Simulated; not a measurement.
# Na₂S: band gap by functional

Na₂S, cubic, space group Fm3̄m (No. 225), with a = 6.547 Å. Every run used the same cell, in Quantum ESPRESSO.

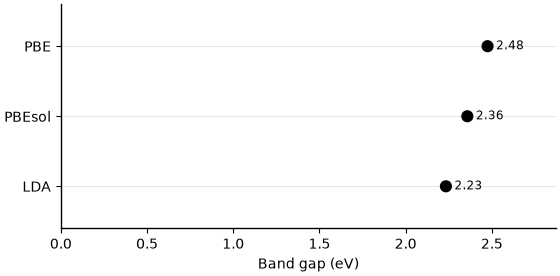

LDA gives the smallest gap, 2.23 eV, and PBE the largest, 2.48 eV. All place the band edges at Γ, so the gap is direct.

Unless a measurement is named, the values are calculated.

Wall times in the study that this comes from, which may hold more runs than are used here (Na2S, 3 atoms), on shared hosts:

| program | run | level | k-mesh | cutoff | dense mesh | hardware | runs | wall time |
| --- | --- | --- | --- | --- | --- | --- | --- | --- |
| Quantum ESPRESSO's pw.x | SCF | PBEsol | 6×6×6 to 8×8×8 | 45 Ry to 88 Ry | – | 4 MPI ranks of Intel Xeon Platinum 8559C (Emerald Rapids) | 9 | 6 to 20 s each |
| Quantum ESPRESSO's pw.x | states at fixed density | PBEsol | 14×14×14 to 16×16×16 | 45 Ry to 88 Ry | 14×14×14 to 16×16×16 | 4 MPI ranks of Intel Xeon Platinum 8559C (Emerald Rapids) | 4 | 12 to 45 s each |
| Quantum ESPRESSO's pw.x | bands at fixed density | PBEsol | – | 45 Ry to 88 Ry | – | 4 MPI ranks of Intel Xeon Platinum 8559C (Emerald Rapids) | 10 | 1.9 to 23 s each |
| Quantum ESPRESSO's pw.x | relaxation of atoms | PBEsol | 6×6×6 | 88 Ry | – | 4 MPI ranks of Intel Xeon Platinum 8559C (Emerald Rapids) | 2 | 69 to 86 s each |
| Quantum ESPRESSO's ph.x | phonons by linear response | PBEsol | 8×8×8 | 88 Ry | – | 4 MPI ranks of Intel Xeon Platinum 8559C (Emerald Rapids) | 1 | 6 min |
| Quantum ESPRESSO's dynmat.x | zone-centre modes, IR and Raman | PBEsol | 8×8×8 | 88 Ry | – | 1 thread of Intel Xeon Platinum 8559C (Emerald Rapids) | 2 | 0.57 to 0.58 s each |
| Quantum ESPRESSO's pw.x | SCF | PBEsol, spin-orbit | 8×8×8 | 88 Ry | – | 4 MPI ranks of Intel Xeon Platinum 8559C (Emerald Rapids) | 1 | 40 s |
| Quantum ESPRESSO's pw.x | states at fixed density | PBEsol, spin-orbit | 12×12×12 | 88 Ry | 12×12×12 | 4 MPI ranks of Intel Xeon Platinum 8559C (Emerald Rapids) | 1 | 61 s |
| Quantum ESPRESSO's pw.x | bands at fixed density | PBEsol, spin-orbit | – | 88 Ry | – | 4 MPI ranks of Intel Xeon Platinum 8559C (Emerald Rapids) | 1 | 68 s |
| Quantum ESPRESSO's pw.x | cell relaxation | PBEsol | 8×8×8 | 88 Ry | – | 4 MPI ranks of Intel Xeon Platinum 8559C (Emerald Rapids) | 1 | 54 s |

Each time is that of one step. Some steps read the files of earlier runs, which need not all be listed here.

[This study's Quantum ESPRESSO runs used version 7.5.]
